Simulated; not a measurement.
**AlNHCl (singlet): one geometry, many settings at a displaced geometry (v2)**

Aim: run AlNHCl (singlet) at one geometry under a spread of methods and options, and see what each costs and gives.

Computed with an electronic-structure code, Gaussian basis. Level: the settings change from run to run.

16 further runs of the same task are left out: 6 that didn't finish, 10 set aside as unsound or not needed.

## (1) What is computed

The geometry is a PBE0/def2-TZVP stationary point (not a proven minimum) with its atoms shifted at random (size 0.100 Å).

4 atoms, charge 0, spin multiplicity 1.

Atoms are counted from 1 here; the program's logs count them from 0.

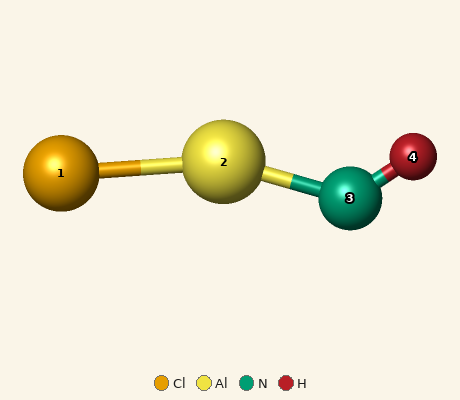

The structure; chlorine amber, aluminium yellow, nitrogen teal, hydrogen red; atoms are numbered from 1 in the order of the file.

As a file:

```xyz
4
AlClHN
Cl    0.0735   -0.0393    1.4338
Al   -0.0914    0.1657   -0.6115
N    -0.0148   -0.2423   -2.2342
H     0.0684    0.3158   -3.0171
```

## (2) CASCI(4,2)/STO-3G

The input, in.yaml:

```yaml
crystal:
  periodic: [false, false, false]
  atoms:
    - {symbol: Cl, position_ang: [0.073473, -0.039346, 1.433814]}
    - {symbol: Al, position_ang: [-0.091422, 0.165681, -0.611458]}
    - {symbol: N, position_ang: [-0.014786, -0.242293, -2.234206]}
    - {symbol: H, position_ang: [0.068411, 0.315829, -3.017120]}
basis:
  gaussian: {orbitals: STO-3G}
correlation: {active_space: {window: {electrons: 4, orbitals: 2}, fixed_orbitals: true}}
```

Run with:

```bash
> dft run in.yaml --threads 1 --pin off --events-out ev --progress --plain --max-ram 2393MiB
```

The program printed:

```text
Functional definition: HF
  name "HF"
  cite "Fock, Z. Phys. 61, 126 (1930) doi:10.1007/BF01340294"
  parent pbe
  exchange = exact_x
  correlation = 0
268 factors; integrals over basis functions are off by at most 2.8e-5 eV
mean field evaluation 1: about -20346.1341 eV, gradient 3.4e1 eV
mean field evaluation 2: about -20346.1530 eV, gradient 3.4e1 eV
mean field evaluation 4: about -20350.8564 eV, gradient 1.8e0 eV
mean field evaluation 8: about -20350.8788 eV, gradient 2.0e-2 eV
mean field -20350.87677256 eV, -747.8809270719 hartree, gradient 1.5e-6 eV, S^2 0.000000; 0 other end points of the search recorded, 0 dependent functions left out
reference -20350.87677256 eV, -747.8809270719 hartree; 19, 19 occupied and 5, 5 virtual orbitals, 268 factors
state -20350.87677256 eV, -747.8809270719 hartree
Total energy: -20350.87677256 eV, -747.8809270719 hartree
```

Wall time 0.09 s (1 thread of Arm Neoverse V2, shared host).

From the report: 1 determinant; active occupations 2.00, 2.00. With so small a space the active step adds no correlation: the energy is the mean field's.

## (3) CCSD(T) on RHF/6-31G

in.yaml, as its differences from that of step 2:

```diff
@@ -8,3 +8,5 @@
 basis:
-  gaussian: {orbitals: STO-3G}
-correlation: {active_space: {window: {electrons: 4, orbitals: 2}, fixed_orbitals: true}}
+  gaussian: {orbitals: 6-31G}
+magnetization: {spin_polarized: false}
+correlation: {method: ccsd_t, electrons: outside_noble_gas, diis_vectors: 4}
+scf: {lower_state_search: full}
```

The command is unchanged.

The program printed:

```text
Functional definition: HF
  name "HF"
  cite "Fock, Z. Phys. 61, 126 (1930) doi:10.1007/BF01340294"
  parent pbe
  exchange = exact_x
  correlation = 0
443 factors; integrals over basis functions are off by at most 2.8e-4 eV
mean field evaluation 1: about -20576.0106 eV, gradient 4.4e1 eV
mean field evaluation 2: about -20576.0146 eV, gradient 4.4e1 eV
mean field evaluation 4: about -20581.1075 eV, gradient 3.4e0 eV
mean field evaluation 8: about -20581.1624 eV, gradient 1.1e-1 eV
mean field evaluation 16: about -20581.1494 eV, gradient 9.0e-1 eV
mean field -20581.16267501 eV, -756.3437778934 hartree, gradient 4.8e-6 eV, S^2 0.000000; 0 other end points of the search recorded, 0 dependent functions left out; unrestricted orbitals would lower it
11 core orbitals not correlated: weight in the atoms' cores, before any rotation towards them, 1.000 or more for the frozen orbitals, at most 0.000 for the correlated occupied ones
reference -20581.16267501 eV, -756.3437778934 hartree; 8, 8 occupied and 18, 18 virtual orbitals, 443 factors
second order -5.69391830 eV of doubles, -0.00000000 eV of singles
cycle   1  -5.44137892 eV  change    2.5e-1 eV  update   1.5e-1
cycle   2  -5.77350707 eV  change   -3.3e-1 eV  update   5.8e-2
cycle   3  -5.90039704 eV  change   -1.3e-1 eV  update   3.2e-2
cycle   4  -5.90592531 eV  change   -5.5e-3 eV  update   8.1e-3
cycle   5  -5.90846951 eV  change   -2.5e-3 eV  update   3.6e-3
cycle   6  -5.91050871 eV  change   -2.0e-3 eV  update   1.4e-3
cycle   7  -5.90928592 eV  change    1.2e-3 eV  update   7.8e-4
cycle   8  -5.90985007 eV  change   -5.6e-4 eV  update   4.1e-4
cycle   9  -5.90972461 eV  change    1.3e-4 eV  update   1.9e-4
cycle  10  -5.90980627 eV  change   -8.2e-5 eV  update   8.2e-5
cycle  11  -5.90985854 eV  change   -5.2e-5 eV  update   3.7e-5
cycle  12  -5.90988859 eV  change   -3.0e-5 eV  update   2.0e-5
cycle  13  -5.90990881 eV  change   -2.0e-5 eV  update   1.0e-5
cycle  14  -5.90990928 eV  change   -4.6e-7 eV  update   4.8e-6
perturbative correction -0.26705477 eV, -0.0098140817 hartree
Total energy: -20587.33963905 eV, -756.5707771351 hartree
```

It took 0.42 s on 1 thread of Arm Neoverse V2, shared host.

From the report: correlation -6.1770 eV; T1 0.029; largest double amplitude 0.06.

## (4) BCCD(T) on RHF/cc-pVDZ

in.yaml, as its differences from that of step 3:

```diff
@@ -8,5 +8,6 @@
 basis:
-  gaussian: {orbitals: 6-31G}
+  gaussian: {orbitals: cc-pVDZ}
 magnetization: {spin_polarized: false}
-correlation: {method: ccsd_t, electrons: outside_noble_gas, diis_vectors: 4}
-scf: {lower_state_search: full}
+correlation: {method: bccd_t, electrons: outside_noble_gas}
+scf: {omitted_lower_state_checks: [cluster_reference]}
+output: {forces: true}
```

Launched as before.

The program printed:

```text
Functional definition: HF
  name "HF"
  cite "Fock, Z. Phys. 61, 126 (1930) doi:10.1007/BF01340294"
  parent pbe
  exchange = exact_x
  correlation = 0
these checks for a lower state are left out or cut short: cluster_reference
556 factors; integrals over basis functions are off by at most 7.9e-4 eV
mean field evaluation 1: about -20579.0257 eV, gradient 4.4e1 eV
mean field evaluation 2: about -20579.0286 eV, gradient 4.4e1 eV
mean field evaluation 4: about -20584.0338 eV, gradient 3.4e0 eV
mean field evaluation 8: about -20584.0899 eV, gradient 1.1e-1 eV
mean field -20584.09010300 eV, -756.4513588877 hartree, gradient 9.8e-7 eV, S^2 0.000000; 0 other end points of the search recorded, 0 dependent functions left out; unrestricted orbitals would lower it
11 core orbitals not correlated: weight in the atoms' cores, before any rotation towards them, 1.000 or more for the frozen orbitals, at most 0.000 for the correlated occupied ones
reference -20584.09010300 eV, -756.4513588877 hartree; 8, 8 occupied and 36, 36 virtual orbitals, 556 factors
second order -10.14472125 eV of doubles, -0.00000000 eV of singles
cycle   1  -10.13090141 eV  change    1.4e-2 eV  update   1.3e-1
cycle   2  -10.41671163 eV  change   -2.9e-1 eV  update   6.5e-2
cycle   3  -10.53375536 eV  change   -1.2e-1 eV  update   3.1e-2
cycle   4  -10.54035324 eV  change   -6.6e-3 eV  update   1.2e-2
cycle   5  -10.53503708 eV  change    5.3e-3 eV  update   3.5e-3
cycle   6  -10.53649852 eV  change   -1.5e-3 eV  update   1.6e-3
cycle   7  -10.53700181 eV  change   -5.0e-4 eV  update   7.6e-4
cycle   8  -10.53687633 eV  change    1.3e-4 eV  update   3.6e-4
cycle   9  -10.53691516 eV  change   -3.9e-5 eV  update   1.5e-4
cycle  10  -10.53688093 eV  change    3.4e-5 eV  update   6.5e-5
cycle  11  -10.53687595 eV  change    5.0e-6 eV  update   2.6e-5
cycle  12  -10.53690665 eV  change   -3.1e-5 eV  update   1.2e-5
cycle  13  -10.53690455 eV  change    2.1e-6 eV  update   5.1e-6
cycle  14  -10.53691048 eV  change   -5.9e-6 eV  update   2.6e-6
perturbative correction -0.44184175 eV, -0.0162373848 hartree
the calculation of the forces begins
Total energy: -20595.06885522 eV, -756.8548205903 hartree
Atom 0 at     0.073473    -0.039346     1.433814 Å, force    -0.017242    -0.156969     0.894120 eV/Å
Atom 1 at    -0.091422     0.165681    -0.611458 Å, force     0.045789     0.398624    -0.234076 eV/Å
Atom 2 at    -0.014786    -0.242293    -2.234206 Å, force    -0.186583    -2.017996     1.858371 eV/Å
Atom 3 at     0.068411     0.315829    -3.017120 Å, force     0.158036     1.776341    -2.518415 eV/Å
Dipole moment:    -0.035445     0.258446     0.200347 e Å
Checks for a lower state left out: cluster_reference
```

Run time: 2.5 s. Hardware: 1 thread of Arm Neoverse V2, shared host.

From the report: correlation -10.9788 eV; largest double amplitude 0.06.

## (5) MP2 on RHF/cc-pVDZ

in.yaml, as its differences from that of step 4:

```diff
@@ -8,6 +8,5 @@
 basis:
-  gaussian: {orbitals: cc-pVDZ}
+  gaussian: {orbitals: cc-pVDZ, fitting: {mean_field: def2-universal-jkfit}}
 magnetization: {spin_polarized: false}
-correlation: {method: bccd_t, electrons: outside_noble_gas}
-scf: {omitted_lower_state_checks: [cluster_reference]}
+correlation: {method: mp2, electrons: all}
 output: {forces: true}
```

The command is unchanged.

The program printed:

```text
Functional definition: HF
  name "HF"
  cite "Fock, Z. Phys. 61, 126 (1930) doi:10.1007/BF01340294"
  parent pbe
  exchange = exact_x
  correlation = 0
351 factors; integrals over basis functions are off by at most 1.8e-1 eV
mean field evaluation 1: about -20579.0291 eV, gradient 4.4e1 eV
mean field evaluation 2: about -20578.4076 eV, gradient 4.8e1 eV
mean field evaluation 4: about -20584.0833 eV, gradient 9.1e-1 eV
mean field evaluation 8: about -20584.0888 eV, gradient 1.5e-6 eV
mean field -20584.08882409 eV, -756.4513118888 hartree, gradient 1.5e-6 eV, S^2 0.000000; 0 other end points of the search recorded, 0 dependent functions left out; unrestricted orbitals would lower it
reference -20584.08882409 eV, -756.4513118888 hartree; 19, 19 occupied and 36, 36 virtual orbitals, 351 factors
second order -10.53068281 eV of doubles, -0.00000000 eV of singles
the calculation of the forces begins
Total energy: -20594.61950690 eV, -756.8383073440 hartree
Atom 0 at     0.073473    -0.039346     1.433814 Å, force    -0.042427    -0.120158     0.784445 eV/Å
Atom 1 at    -0.091422     0.165681    -0.611458 Å, force     0.096062     0.290432    -0.285174 eV/Å
Atom 2 at    -0.014786    -0.242293    -2.234206 Å, force    -0.201897    -1.927445     1.987667 eV/Å
Atom 3 at     0.068411     0.315829    -3.017120 Å, force     0.148263     1.757171    -2.486938 eV/Å
Dipole moment:    -0.046122     0.276955     0.193278 e Å
```

It took 0.45 s on 1 thread of Arm Neoverse V2, shared host.

## (6) CCSD(T) on RHF/6-31G*

in.yaml, as its differences from that of step 5:

```diff
@@ -8,5 +8,5 @@
 basis:
-  gaussian: {orbitals: cc-pVDZ, fitting: {mean_field: def2-universal-jkfit}}
+  gaussian: {orbitals: "6-31G*"}
 magnetization: {spin_polarized: false}
-correlation: {method: mp2, electrons: all}
-output: {forces: true}
+correlation: {method: ccsd_t, electrons: outside_noble_gas}
+scf: {lower_state_search: light}
```

The command is unchanged.

The program printed:

```text
Functional definition: HF
  name "HF"
  cite "Fock, Z. Phys. 61, 126 (1930) doi:10.1007/BF01340294"
  parent pbe
  exchange = exact_x
  correlation = 0
497 factors; integrals over basis functions are off by at most 9.0e-4 eV
mean field evaluation 1: about -20577.9749 eV, gradient 4.5e1 eV
mean field evaluation 2: about -20577.9954 eV, gradient 4.5e1 eV
mean field evaluation 4: about -20582.9481 eV, gradient 3.7e0 eV
mean field evaluation 8: about -20583.0133 eV, gradient 1.1e-1 eV
mean field evaluation 16: about -20577.4647 eV, gradient 4.7e1 eV
mean field -20583.01354511 eV, -756.4117961151 hartree, gradient 1.4e-6 eV, S^2 0.000000; 0 other end points of the search recorded, 0 dependent functions left out; unrestricted orbitals would lower it
mean field evaluation 32: about -20582.9892 eV, gradient 5.4e0 eV
11 core orbitals not correlated: weight in the atoms' cores, before any rotation towards them, 1.000 or more for the frozen orbitals, at most 0.000 for the correlated occupied ones
reference -20583.01354511 eV, -756.4117961151 hartree; 8, 8 occupied and 36, 36 virtual orbitals, 497 factors
second order -9.81139559 eV of doubles, -0.00000000 eV of singles
cycle   1  -9.82719565 eV  change   -1.6e-2 eV  update   1.3e-1
cycle   2  -10.13863863 eV  change   -3.1e-1 eV  update   5.2e-2
cycle   3  -10.27413831 eV  change   -1.4e-1 eV  update   3.0e-2
cycle   4  -10.27208514 eV  change    2.1e-3 eV  update   8.8e-3
cycle   5  -10.26982087 eV  change    2.3e-3 eV  update   4.0e-3
cycle   6  -10.27113010 eV  change   -1.3e-3 eV  update   1.8e-3
cycle   7  -10.27091769 eV  change    2.1e-4 eV  update   1.0e-3
cycle   8  -10.27135855 eV  change   -4.4e-4 eV  update   3.7e-4
cycle   9  -10.27130392 eV  change    5.5e-5 eV  update   1.4e-4
cycle  10  -10.27117153 eV  change    1.3e-4 eV  update   5.2e-5
cycle  11  -10.27119172 eV  change   -2.0e-5 eV  update   2.5e-5
cycle  12  -10.27121589 eV  change   -2.4e-5 eV  update   1.4e-5
cycle  13  -10.27122469 eV  change   -8.8e-6 eV  update   8.3e-6
perturbative correction -0.39342693 eV, -0.0144581730 hartree
Total energy: -20593.67819673 eV, -756.8037148333 hartree
```

Run time: 0.81 s. Hardware: 1 thread of Arm Neoverse V2, shared host.

From the report: correlation -10.6647 eV; T1 0.026; largest double amplitude 0.07.

## (7) MP2 on RHF/cc-pVDZ

in.yaml, as its differences from that of step 6:

```diff
@@ -8,5 +8,5 @@
 basis:
-  gaussian: {orbitals: "6-31G*"}
+  gaussian: {orbitals: cc-pVDZ}
 magnetization: {spin_polarized: false}
-correlation: {method: ccsd_t, electrons: outside_noble_gas}
-scf: {lower_state_search: light}
+correlation: {method: mp2, electrons: valence}
+accuracy: high
```

Launched as before.

The program printed:

```text
Functional definition: HF
  name "HF"
  cite "Fock, Z. Phys. 61, 126 (1930) doi:10.1007/BF01340294"
  parent pbe
  exchange = exact_x
  correlation = 0
1145 factors; integrals over basis functions are off by at most 3.7e-9 eV
mean field evaluation 1: about -20579.0214 eV, gradient 4.4e1 eV
mean field evaluation 2: about -20579.0276 eV, gradient 4.4e1 eV
mean field evaluation 4: about -20584.0339 eV, gradient 3.4e0 eV
mean field evaluation 8: about -20584.0900 eV, gradient 1.1e-1 eV
mean field -20584.09024026 eV, -756.4513639322 hartree, gradient 2.3e-8 eV, S^2 0.000000; 0 other end points of the search recorded, 0 dependent functions left out; unrestricted orbitals would lower it
mean field evaluation 16: about -20584.0094 eV, gradient 3.7e0 eV
11 core orbitals not correlated: weight in the atoms' cores, before any rotation towards them, 1.000 or more for the frozen orbitals, at most 0.000 for the correlated occupied ones
reference -20584.09024026 eV, -756.4513639322 hartree; 8, 8 occupied and 36, 36 virtual orbitals, 1145 factors
second order -10.14474433 eV of doubles, -0.00000000 eV of singles
Total energy: -20594.23498459 eV, -756.8241764100 hartree
```

Wall time 0.93 s (1 thread of Arm Neoverse V2, shared host).

(Continued in part 2 of 2.)
